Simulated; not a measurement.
**Magnetic state of GdAg2 from several starts**

Aim: find out whether GdAg2 carries moments, and which collinear order costs least.

Main program and level: unnamed code; PBEsol; plane-wave spin-polarised DFT, collinear, default PAW files, self-consistent single point.

In doubt: couplings from runs with rigid moments are approximate, which bears on exchange couplings and what follows from them.

### 1. Starting point

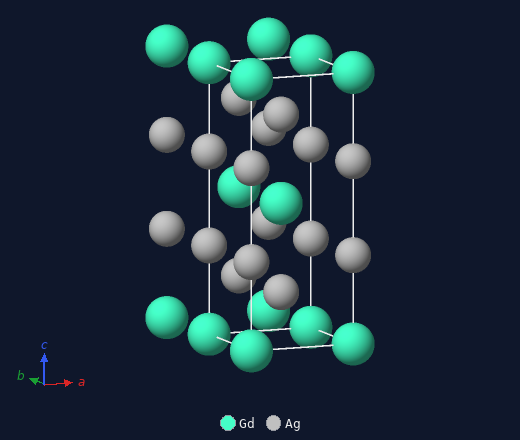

The starting structure, seen slightly off an axis (gadolinium teal, silver light grey). 1×2×1 cells are drawn. This picture shows the conventional cell, with its axes. Some periodic images of atoms are drawn too.

### 2. Order 1, typed as ferro +

The density is converged from the given moments; the state reached depends on that start.

All moments start parallel, the simplest order.

Input file input.yaml:

```yaml
crystal:
  lattice:
    - [-1.8715, 1.8715, 4.676]
    - [1.8715, -1.8715, 4.676]
    - [1.8715, 1.8715, -4.676]
  atoms:
    - { symbol: Gd, position: [0.0, 0.0, 0.0], spin: 7.0 }
    - { symbol: Ag, position: [0.327, 0.327, 0.0] }
    - { symbol: Ag, position: [0.673, 0.673, 0.0] }
magnetization:
  spin_polarized: true
kpoints:
  mp_grid: { grid: [14, 14, 14] }
hamiltonian:
  xc: pbesol
scf:
  occupations: { method: fermi_dirac, width: 0.1 }
  lower_state_search: "off"
checkpoint:
  write: ground.run
  compress: false
  write_wavefunctions: false
  write_every: 100000
```

Command:

```
$ dft run input.yaml --threads 2 --pin off --max-ram 5120MiB --backend cpu --events-out ev --progress --plain --runs-dir out
```

Numbers of over 12 decimals in the logs are rounded to 6 here.

Log:

```text
basis.fft_grid_basis auto: the FFT boxes are laid along the combinations [[1, 0, 1], [0, 1, 1], [0, 0, 1]] of the cell's own vectors, 3.743, 3.743 and 5.373 Å long. The dense box has 27×27×36 points. Along the cell's own vectors, as sized, it would have 36×36×36, 1.78 times as many. Of the 16 symmetry operations that the crystal satisfies within crystal.symmetry.tolerance (time reversal apart; of a slab, those that k [...]
Engine: dft, aarch64-unknown-linux-gnu
Pseudopotentials: kind: paw
Pseudopotential: Gd, paw, valence charge 18, recommended cutoff 420 eV (normal), Gd.paw
Pseudopotential: Ag, paw, valence charge 19, recommended cutoff 420 eV (normal), Ag.paw
Functional definition: PBEsol
  exchange = pbesol_x
  correlation = pbesol_c
Crystal: 3 atoms, lattice volume = 65.511 Å³
Basis set: ecut = 420 eV, 1275 PW (Γ), FFT grids on a1+a3, a2+a3, a3
Bands: 38, of which v1, the nominal top of the filled ones, is band 28 counted from 1 (27 counted from 0)
Symmetry: 16 space group operations
Space group: I4/mmm (ITA 139), of the structure as read, at distance tolerance 4.0e-5 Å
Magnetic group: BNS 139.531 (UNI 1191), of the structure as read, at distance tolerance 4.0e-5 Å
k-points: 244 of 2744
Non-local potential: Gd, projectors of the file, l = 0: 3, l = 1: 2, l = 2: 2, l = 3: 3
Non-local potential: Ag, projectors of the file, l = 0: 3, l = 1: 2, l = 2: 2, l = 3: 1
PAW form: soft (Blöchl's): semilocal exchange-correlation on the pseudo side does not see the compensation charge
PAW frozen core: Gd, regenerated for the run's functional, and the local potential with it (the file was generated under x = pbe(κ = 0.804, μ = 0.219515), c = pbe(β = 0.066725))
PAW frozen core: Ag, regenerated for the run's functional, and the local potential with it (the file was generated under x = pbe(κ = 0.804, μ = 0.219515), c = pbe(β = 0.066725))
PAW one-centre angular grid: Gd, 590 points (default); XC on 64 Gauss nodes
PAW one-centre angular grid: Ag, 590 points (default); XC on 64 Gauss nodes
Initial density: superposition of atomic densities (chi_scale 0.1, normalization cell, long waves kept (reshape's long-wave potential 0.00 eV rms))
Starting moments: Σ|m| = 7 μB on 1 of 3 sites
Initial wavefunctions: pseudopotential atomic-orbital guess
Functional: x = pbesol(κ = 0.804, μ = 0.123457), c = pbesol(β = 0.046)
SCF iter   1: F=—  HF=-24277.481084 eV  |F-HF|=—  |Δ(HF+E_count)|=         —  Δρ=2.42e-1 (↑2.12e-1 ↓2.42e-1)  dr2=1.79e2  dr2_m=2.73e0  M=4.358 μB ∫|m|=4.358 μB  β_m=0.05  ethr=3.10e-3  ⟨swp⟩=5.3  Hψ=59992  notcnv=0
Mixer restart at iter 1: flushing history
preconditioner: auto → Kerker (q_TF=auto, 2.658 Å⁻¹)  [metal: Δε(μ)=0.000 eV  Ē_g=8.116 eV  σ=0.100 eV  W_gap=0.00  n_scr=22 (ndim 8)  ℏωp=28.3 eV  f_vac=0.000  D(μ)=18.39/eV (n_scr^D=406)]
spin=Collinear: Kerker preconditioning applied to the charge; magnetization (m = ρ↑ − ρ↓) channel mixes plain (no charge-response kernel on spin).
SCF iter   2: F=—  HF=-24274.159107 eV  |F-HF|=—  |Δ(HF+E_count)|=    3.32e0  Δρ=1.97e-1 (↑1.72e-1 ↓1.97e-1)  dr2=1.74e1  dr2_m=1.78e1  M=7.340 μB ∫|m|=7.578 μB  β_m=0.25  ethr=3.10e-3  ⟨swp⟩=2.8  Hψ=32135  notcnv=0  defer=518
Mixer restart at iter 2: flushing history
SCF iter   3: F=—  HF=-24273.038494 eV  |F-HF|=—  |Δ(HF+E_count)|=    1.12e0  Δρ=1.50e-1 (↑1.32e-1 ↓1.50e-1)  dr2=1.26e1  dr2_m=1.01e1  M=7.204 μB ∫|m|=7.406 μB  β_m=0.53  ethr=3.10e-3  ⟨swp⟩=2.4  Hψ=31039  notcnv=0  defer=214
Mixer restart at iter 3: flushing history
SCF iter   4: F=—  HF=-24271.181914 eV  |F-HF|=—  |Δ(HF+E_count)|=    1.86e0  Δρ=8.34e-2 (↑6.92e-2 ↓8.34e-2)  dr2=6.05e0  dr2_m=2.65e0  M=7.078 μB ∫|m|=7.217 μB  β_m=0.90  ethr=3.10e-3  ⟨swp⟩=2.0  Hψ=33036  notcnv=0  defer=214
Mixer restart at iter 4: flushing history
SCF iter   5: F=—  HF=-24270.299491 eV  |F-HF|=—  |Δ(HF+E_count)|=   8.82e-1  Δρ=2.97e-2 (↑1.93e-2 ↓2.97e-2)  dr2=1.76e0  dr2_m=1.30e-1  M=7.037 μB ∫|m|=7.118 μB  β_m=0.30  ethr=3.10e-3  ⟨swp⟩=2.3  Hψ=35466  notcnv=0  defer=160
Mixer restart at iter 5: flushing history
spin-set hold released at iteration 5 (site moments contracting): the magnetisation degrees of freedom join the quasi-Newton model from the next iteration; the mixer history was flushed
[...]
SCF iter   7: F=—  HF=-24273.372882 eV  |F-HF|=—  |Δ(HF+E_count)|=    1.58e0  Δρ=5.38e-3 (↑4.74e-3 ↓5.38e-3)  dr2=7.23e-2  dr2_m=2.34e-4  M=7.109 μB ∫|m|=7.150 μB  β_m=0.63  ethr=1.14e-3  ⟨swp⟩=2.1  Hψ=36725  notcnv=0  defer=107
SCF iter   8: F=—  HF=-24273.354152 eV  |F-HF|=—  |Δ(HF+E_count)|=   1.87e-2  Δρ=6.90e-3 (↑2.76e-3 ↓6.90e-3)  dr2=6.17e-2  dr2_m=3.03e-3  M=7.170 μB ∫|m|=7.204 μB  β_m=0.58  ethr=1.29e-4  ⟨swp⟩=2.1  Hψ=34075  notcnv=0  defer=106
SCF iter   9: F=—  HF=-24273.343140 eV  |F-HF|=—  |Δ(HF+E_count)|=   1.10e-2  Δρ=1.90e-3 (↑1.26e-3 ↓1.90e-3)  dr2=3.39e-3  dr2_m=6.12e-4  M=7.106 μB ∫|m|=7.140 μB  β_m=0.57  ethr=1.10e-4  ⟨swp⟩=2.0  Hψ=26054  notcnv=0  defer=103
SCF iter  10: F=—  HF=-24273.342506 eV  |F-HF|=—  |Δ(HF+E_count)|=   6.33e-4  Δρ=1.18e-3 (↑6.61e-4 ↓1.18e-3)  dr2=1.51e-3  dr2_m=2.24e-4  M=7.104 μB ∫|m|=7.137 μB  β_m=0.78  ethr=6.06e-6  ⟨swp⟩=2.0  Hψ=24483  notcnv=0  defer=103
SCF iter  11: F=—  HF=-24273.342800 eV  |F-HF|=—  |Δ(HF+E_count)|=   2.94e-4  Δρ=1.03e-3 (↑2.53e-4 ↓1.03e-3)  dr2=9.50e-4  dr2_m=1.33e-4  M=7.093 μB ∫|m|=7.124 μB  β_m=0.80  ethr=2.70e-6  ⟨swp⟩=2.0  Hψ=26725  notcnv=0  defer=103
SCF iter  12: F=—  HF=-24273.342662 eV  |F-HF|=—  |Δ(HF+E_count)|=   1.39e-4  Δρ=4.70e-4 (↑6.84e-5 ↓4.70e-4)  dr2=1.17e-4  dr2_m=3.66e-5  M=7.100 μB ∫|m|=7.131 μB  β_m=0.90  ethr=1.70e-6  ⟨swp⟩=1.7  Hψ=21432  notcnv=0  defer=103
SCF iter  13: F=—  HF=-24273.342654 eV  |F-HF|=—  |Δ(HF+E_count)|=   7.93e-6  Δρ=2.71e-5 (↑2.55e-5 ↓2.71e-5)  dr2=4.46e-6  dr2_m=8.84e-9  M=7.098 μB ∫|m|=7.129 μB  β_m=0.93  ethr=2.10e-7  ⟨swp⟩=1.9  Hψ=23260  notcnv=0  defer=102
SCF iter  14: F=—  HF=-24273.342653 eV  |F-HF|=—  |Δ(HF+E_count)|=   4.02e-7  Δρ=5.78e-5 (↑8.19e-6 ↓5.78e-5)  dr2=2.96e-6  dr2_m=5.15e-7  M=7.098 μB ∫|m|=7.128 μB  β_m=0.97  ethr=7.96e-9  ⟨swp⟩=2.0  Hψ=28500  notcnv=0  defer=102
SCF iter  15: F=—  HF=-24273.342653 eV  |F-HF|=—  |Δ(HF+E_count)|=   3.79e-7  Δρ=1.96e-5 (↑2.31e-6 ↓1.96e-5)  dr2=3.19e-7  dr2_m=5.57e-8  M=7.098 μB ∫|m|=7.129 μB  β_m=0.98  ethr=5.29e-9  ⟨swp⟩=1.0  Hψ=18450  notcnv=0  defer=102
SCF iter  16: F=-24273.342653 eV  HF=-24273.342653 eV  |F-HF|=4.87e-9  |Δ(HF+E_count)|=   4.24e-8  Δρ=1.95e-6 (↑8.97e-7 ↓1.95e-6)  dr2=5.21e-9  dr2_m=3.59e-10  M=7.098 μB ∫|m|=7.129 μB  ethr=1.79e-10  ⟨swp⟩=2.6  Hψ=35740  notcnv=0
SCF 1 converged in 16 iterations: F = -24273.342653 eV  dr2 = 5.21e-9
  greatest PAW one-centre occupation: 1.001 electrons in one spin orbital (limit 2), on the Ag atom at site 2 (counted from 0), in its partial waves of l = 0
SCF converged after 16 iterations
Magnetization: 7.0980 μB (31.5490 up, 24.4510 down)
Absolute magnetization: 7.1300 μB (∫|ρ↑−ρ↓|, with the PAW one-centre terms)
Spin contamination: 0.0320 ħ² per cell (⟨S²⟩ above its minimum at these occupations)
Per-site moments (μB) at R_I (Å): [(6.954307, 1.261468), (-0.0010605, 1.242935), (-0.0010605, 1.242935)]
Free energy (F): -24273.342653 eV
Harris-Foulkes:  -24273.342653 eV  (|F-HF|=4.87e-9)
Internal energy: -24273.272615 eV  (E = F + TS)
E sigma→0 (E₀):  -24273.307634 eV
Entropy (-TS):   -0.070038 eV (-23.346 meV/atom)
Fermi energy:    15.209102 eV
--- Per-component energies (eV) ---
  E_band       = -541.235653
  E_kinetic    = 1455.677460
  E_local      = -6813.841059  (includes V_loc(G=0)·N_el)
  E_nonlocal   = 456.837546
  E_hartree    = 3004.202842
  E_xc         = -598.697879
  E_vxc        = -720.727228  (∫ρ·V_xc dr)
  E_paw        = -14015.472057  (= ΣΔE_a)
  E_vpaw       = -927.589474  (= ΣTr[D̂ρ^β])
  E_aug_tail   = 0.000579  (compensation charges beyond the density's cutoff)
  E_ewald      = -7763.286695
  E_core_change = 1.306649  (= ΣΔE_core)
  E_smearing   = -0.070038  (= −TS)
  E_closure    = 0.000000  (closes the sum)
  Σ components = -24273.342653   (vs F -24273.342653, Δ=0.00e0)
```

Wall time 36 s (2 threads of Arm Neoverse V2, shared host); peak memory 0.91 GiB; 67 s of CPU time.

Site moment by atom:

```tsv
atom	site moment (μB)
Gd1	6.95
Ag2	0.00
Ag3	0.00
```

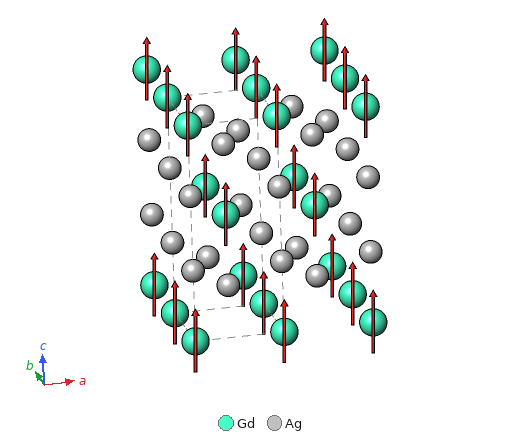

Site moment as arrows, the longest 6.95 μB. Up and down stand for the sign. Arrows give size and sign along the axis of quantisation, drawn up and down the page. 2×2×1 conventional cells are drawn. Some periodic images of atoms are drawn too.

The run ends ferromagnetic, with moments up to 6.95 μB.

### 3. Order 2, typed as antiferro q=(1/2,1/2,1/2) +−

Wavevectors q are in fractions of the reciprocal vectors of the first cell as typed.

Now an order with opposed moments, at the same cutoff and smearing.

This order needs a doubled cell of 6 atoms.

input.yaml, the sections that differ from step 2:

```yaml
crystal:
  lattice:
    - [-3.743, 3.743, 9.352]
    - [0.0, 0.0, 9.352]
    - [0.0, 3.743, 0.0]
  atoms:
    - { symbol: Gd, position: [0.0, 0.0, 0.0], spin: 7.0 }
    - { symbol: Gd, position: [0.5, 0.0, 0.0], spin: -7.0 }
    - { symbol: Ag, position: [0.0, 0.327, 0.0] }
    - { symbol: Ag, position: [0.5, 0.327, 0.0] }
    - { symbol: Ag, position: [0.0, 0.673, 0.0] }
    - { symbol: Ag, position: [0.5, 0.673, 0.0] }
kpoints:
  mp_grid: { grid: [7, 14, 14] }
# magnetization, hamiltonian, scf, checkpoint: as in step 2
```

Log:

```text
[...]
Crystal: 6 atoms, lattice volume = 131.022 Å³
Basis set: ecut = 420 eV, 2535 PW (Γ)
Bands: 76, of which v1, the nominal top of the filled ones, is band 56 counted from 1 (55 counted from 0)
[... 1 set-up line as in the run before ...]
[...]
k-points: 144 of 1372
[...]
Starting moments: Σ|m| = 14 μB on 2 of 6 sites
Starting magnetic order: antiferromagnet; a translation exchanges its spin sublattices: spin-degenerate at every k-point
[...]
SCF iter   1: F=—  HF=-48554.952106 eV  |F-HF|=—  |Δ(HF+E_count)|=         —  Δρ=2.29e-1 (↑2.29e-1 ↓2.29e-1)  dr2=3.63e2  dr2_m=5.59e0  M=0.000 μB ∫|m|=8.311 μB  β_m=0.05  ethr=3.10e-3  ⟨swp⟩=4.6  Hψ=32713  notcnv=0  defer=272
[...]
SCF iter  17: F=-48546.686315 eV  HF=-48546.686315 eV  |F-HF|=3.58e-8  |Δ(HF+E_count)|=   1.29e-7  Δρ=2.13e-6 (↑2.13e-6 ↓2.13e-6)  dr2=4.08e-8  dr2_m=5.36e-10  M=0.000 μB ∫|m|=14.272 μB  ethr=8.93e-11  ⟨swp⟩=2.0  Hψ=32926  notcnv=0
SCF 1 converged in 17 iterations: F = -48546.686315 eV  dr2 = 4.08e-8
[...]
SCF converged after 17 iterations
Magnetization: 0.0000 μB (56.0000 up, 56.0000 down)
Absolute magnetization: 14.2821 μB (∫|ρ↑−ρ↓|, with the PAW one-centre terms)
[...]
Per-site moments (μB) at R_I (Å): [(6.958366, 1.261468), (-6.958366, 1.261468), (0.000309422, 1.242935), (-0.000309422, 1.242935), (0.000309422, 1.242935), (-0.000309422, 1.242935)]
Free energy (F): -48546.686315 eV
[...]
Internal energy: -48546.545847 eV  (E = F + TS)
E sigma→0 (E₀):  -48546.616081 eV
Entropy (-TS):   -0.140468 eV (-23.411 meV/atom)
Fermi energy:    15.211522 eV
[...]
```

The job ended after 57 s (2 threads; peak memory 1.6 GiB).

Site moment by atom:

```tsv
atom	site moment (μB)
Gd1	6.96
Gd2	-6.96
Ag3	0.00
Ag4	0.00
Ag5	0.00
Ag6	0.00
```

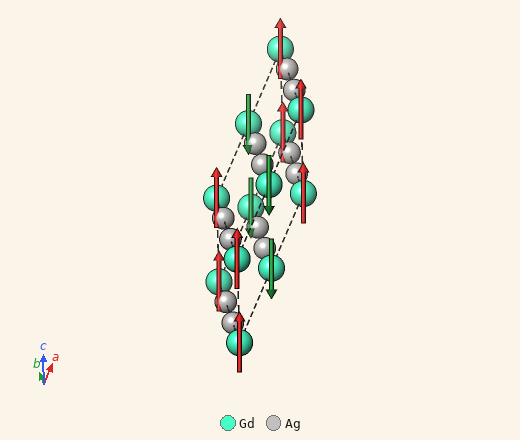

Site moment as arrows, the longest 6.96 μB. Up and down stand for the sign. Arrows give size and sign along the axis of quantisation, drawn up and down the page. The two directions have two colours. Some periodic images of atoms are drawn too.

The run ends antiferromagnetic, with moments up to 6.96 μB, 0.168 meV an atom below the first run in free energy.

### 4. Run 3 (antiferro q=(0,0,1/2) +−)

The density is converged from the given moments; the state reached depends on that start.

The cell is doubled to 6 atoms to hold this order.

This run holds the same structure in another cell (a 10.746 → 5.373 Å, b 9.352 → 5.373 Å, c 3.743 → 10.746 Å, α 90.0 → 139.2°, β 69.6 → 139.2°, γ 29.5 → 59.0°).

input.yaml, the sections that differ from step 3:

```yaml
crystal:
  lattice:
    - [-1.8715, 1.8715, 4.676]
    - [1.8715, -1.8715, 4.676]
    - [3.743, 3.743, -9.352]
  atoms:
    - { symbol: Gd, position: [0.0, 0.0, 0.0], spin: 7.0 }
    - { symbol: Gd, position: [0.0, 0.0, 0.5], spin: -7.0 }
    - { symbol: Ag, position: [0.327, 0.327, 0.0] }
    - { symbol: Ag, position: [0.327, 0.327, 0.5] }
    - { symbol: Ag, position: [0.673, 0.673, 0.0] }
    - { symbol: Ag, position: [0.673, 0.673, 0.5] }
kpoints:
  mp_grid: { grid: [14, 14, 7] }
# magnetization, hamiltonian, scf, checkpoint: as in step 3
```

Log:

```text
[...]
Crystal: 6 atoms, lattice volume = 131.022 Å³
Basis set: ecut = 420 eV, 2559 PW (Γ), FFT grids on a1+a2+a3, a2, −a1+a2
Bands: 76, of which v1, the nominal top of the filled ones, is band 56 counted from 1 (55 counted from 0)
Symmetry: 8 space group operations
[...]
k-points: 228 of 1372
[...]
Starting moments: Σ|m| = 14 μB on 2 of 6 sites
[...]
Per-site moments (μB) at R_I (Å): [(6.975708, 1.261468), (-6.975708, 1.261468), (0.00342717, 1.242935), (-0.00342717, 1.242935), (0.00342717, 1.242935), (-0.00342717, 1.242935)]
Free energy (F): -48546.697007 eV
[...]
Internal energy: -48546.562944 eV  (E = F + TS)
E sigma→0 (E₀):  -48546.629976 eV
Entropy (-TS):   -0.134063 eV (-22.344 meV/atom)
Fermi energy:    15.210017 eV
[...]
[key lines of the parts left out:]
SCF converged after 16 iterations
Magnetization: 0.0000 μB (56.0000 up, 56.0000 down)
```

Elapsed: 99 s, on 2 threads; peak memory 2.3 GiB; 3.1 min of CPU time.

Site moment by atom:

```tsv
atom	site moment (μB)
Gd1	6.98
Gd2	-6.98
Ag3	0.00
Ag4	0.00
Ag5	0.00
Ag6	0.00
```

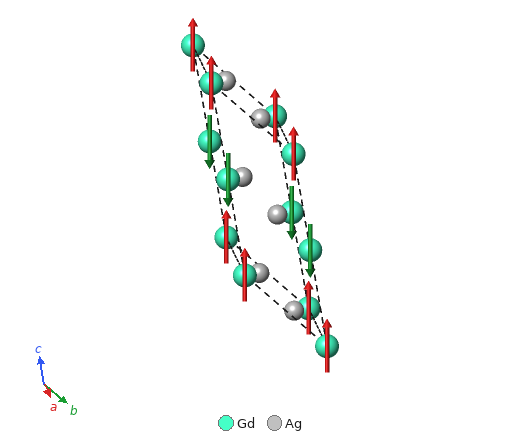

Site moment as arrows, the longest 6.98 μB. Up and down stand for the sign. Arrows give size and sign along the axis of quantisation, drawn up and down the page. The two directions have two colours. Some periodic images of atoms are drawn too.

The run ends antiferromagnetic, with moments up to 6.98 μB, 1.95 meV an atom below the first run in free energy.

### 5. Run 4 (antiferro q=(0,1/2,0) +−)

This order needs a doubled cell of 6 atoms.

This run holds the same structure in another cell (b 5.373 → 10.746 Å, c 10.746 → 5.373 Å).

input.yaml, the sections that differ from step 4:

```yaml
crystal:
  lattice:
    - [-1.8715, 1.8715, 4.676]
    - [3.743, -3.743, 9.352]
    - [1.8715, 1.8715, -4.676]
  atoms:
    - { symbol: Gd, position: [0.0, 0.0, 0.0], spin: 7.0 }
    - { symbol: Gd, position: [0.0, 0.5, 0.0], spin: -7.0 }
    - { symbol: Ag, position: [0.327, 0.1635, 0.0] }
    - { symbol: Ag, position: [0.327, 0.6635, 0.0] }
    - { symbol: Ag, position: [0.673, 0.3365, 0.0] }
    - { symbol: Ag, position: [0.673, 0.8365, 0.0] }
kpoints:
  mp_grid: { grid: [14, 7, 14] }
# magnetization, hamiltonian, scf, checkpoint: as in step 4
```

Log:

```text
[...]
Crystal: 6 atoms, lattice volume = 131.022 Å³
Basis set: ecut = 420 eV, 2555 PW (Γ), FFT grids on a1+a3, a2+2a3, a3
Bands: 76, of which v1, the nominal top of the filled ones, is band 56 counted from 1 (55 counted from 0)
Symmetry: 4 space group operations
[...]
k-points: 372 of 1372
[...]
Starting moments: Σ|m| = 14 μB on 2 of 6 sites
[...]
Per-site moments (μB) at R_I (Å): [(6.971694, 1.261468), (-6.971694, 1.261468), (-0.000567184, 1.242935), (0.000567184, 1.242935), (0.000567184, 1.242935), (-0.000567184, 1.242935)]
Free energy (F): -48546.692232 eV
[...]
Internal energy: -48546.551722 eV  (E = F + TS)
E sigma→0 (E₀):  -48546.621977 eV
Entropy (-TS):   -0.140510 eV (-23.418 meV/atom)
Fermi energy:    15.213912 eV
[...]
[key lines of the parts left out:]
SCF converged after 17 iterations
Magnetization: 0.0000 μB (56.0000 up, 56.0000 down)
```

Elapsed: 2.7 min, on 2 threads; peak memory 3.4 GiB; 5.1 min of CPU time.

The run ends antiferromagnetic, with moments up to 6.97 μB, 1.15 meV an atom below the first run in free energy.

### 6. Ranking

Lowest of the starts tried; no proof of the ground state. Ranking, by row:

```tsv
typed order	final state	order kept	energy over the lowest (meV an atom)	energy (meV a magnetic atom)	largest moment (μB)	net moment (μB a cell)	atoms
antiferro q=(0,0,1/2) +-	antiferromagnetic	yes	0	0	6.976	0	6
antiferro q=(0,1/2,0) +-	antiferromagnetic	yes	0.796	2.388	6.972	0	6
antiferro q=(1/2,1/2,1/2) +-	antiferromagnetic	yes	1.782	5.346	6.958	0	6
ferro +	ferromagnetic	yes	1.95	5.851	6.954	7.098	3
```

### 7. Do the couplings give these energies?

Couplings from a run on the lowest state (rigid moments), the nearest shells, then any above a tenth of the largest J:

```tsv
pair	distance (Å)	mean J (meV)	range within the shell (meV)
Gd–Gd	3.74	-0.555	0
Gd–Gd	5.29	-0.141	0.032
Gd–Gd	5.37	-0.109	0.020
Gd–Gd	7.49	0.118	0
Gd–Gd	7.54	-0.0671	0.0067
Gd–Gd	8.37	-0.0267	0
Gd–Gd	9.21	0.152	0.0092
Gd–Gd	9.35	0.189	0
```

With E = −Σ J e·e over ordered pairs, summed pair by pair out to 11.87 Å, the orders cost (meV a magnetic atom):

```tsv
typed order	self-consistent	from the couplings
antiferro q=(0,0,1/2) +-	0.0	0.0
antiferro q=(0,1/2,0) +-	2.4	2.9
antiferro q=(1/2,1/2,1/2) +-	5.3	5.8
ferro +	5.9	6.5
```

### 8. What came out

* lowest state found: antiferromagnetic (typed antiferro q=(0,0,1/2) +−)
* largest site moment in that state: 6.98 μB
* net moment a cell in that state: 0 μB
* next state: antiferromagnetic, 2.39 meV a magnetic atom higher

What this shows: Of the runs that finished, the antiferromagnetic state from the start «antiferro q=(0,0,1/2) +−» lies lowest, with moments up to 6.98 μB, 2.4 meV a magnetic atom below the next, another antiferromagnetic state. The moments on Gd change by no more than 1 % between the orders, so they keep their size. The couplings rank the orders as the self-consistent runs do; the largest miss is 0.662 meV, on an order at 5.85 meV. These are free energies at a smearing of 0.1 eV; extrapolated to zero width the step to the next state is 4.00 meV a magnetic atom.

**Limits.** Only free energies at a smearing of 0.1 eV are compared; with states at the Fermi level the differences shift at zero width. Only 4 distinct end states were reached, which is no proof of the ground state: further patterns and wavevectors are not in the ranking. The cell is a database entry; whether it is the phase that this substance takes at low temperature was not checked, so the results belong to this structure alone. The program's own search for lower states was off in the run that this rests on. Without a U the 4f levels lie too near the Fermi level, which distorts moments, couplings and any orbital moment. The 4f shell is half filled, so it carries no orbital moment to first order.

[Logs and program files are shortened in this print: banners, set-up blocks, solver, clock and traceback lines can be left out without a mark of their own.]

[Logs are printed without paths, hosts, clocks, repeated set-up lines and the standing remarks that a program may print on its own settings, such as how far it seeks lower states.]

[Hosts, paths, dates, database ids (printed as entryN), source tags and the programs' standing remarks are cut or masked in the printed files.]

[Where a cell is said to come from a database of computed structures, the database is the Materials Project.]
